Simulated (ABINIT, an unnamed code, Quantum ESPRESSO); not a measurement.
# K: phonons from ABINIT, Quantum ESPRESSO and the unnamed code

K in the cubic space group Im3̄m. All runs use PBE. The cells differ a little: a = 5.292 Å (ABINIT), a = 5.285 Å (Quantum ESPRESSO) and a = 5.292 Å (unnamed code).

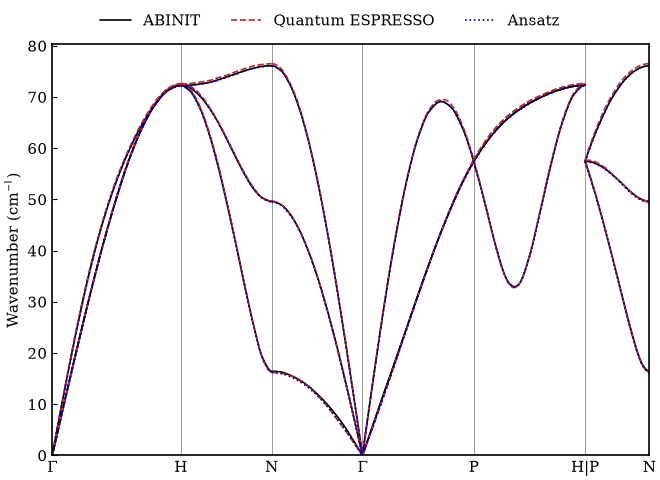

| branch at N | ABINIT (cm⁻¹) | Quantum ESPRESSO (cm⁻¹) | unnamed code (cm⁻¹) |
| --- | --- | --- | --- |
| 1 | 16.4 | 16.2 | 16.2 |
| 2 | 49.6 | 49.7 | 49.5 |
| 3 | 76.1 | 76.5 | 76.1 |

At the labelled points that lie on all the meshes, no frequency differs by more than 0.4 cm⁻¹, or 0.5 % of the highest one. Besides the program, at least the smearing, the cutoffs and the mesh or supercell behind the force constants differ between the runs. At points that aren't on all the meshes interpolation adds differences of its own.

Values given without a source come from calculations.

Wall times in the study that this comes from, which may hold more runs than are used here (PBE, K, 1 atom, k-mesh 12×12×12), on shared hosts:

| program | run | cutoff | q-mesh | hardware | wall time |
| --- | --- | --- | --- | --- | --- |
| unnamed code | DFPT phonons and electron-phonon coupling | 898 eV | 6×6×6 | 16 threads of Arm Neoverse V1 | 9.3 min |

Each time is that of one step. Some steps read the files of earlier runs, which need not all be listed here.

[This study's Quantum ESPRESSO runs used version 7.5.]
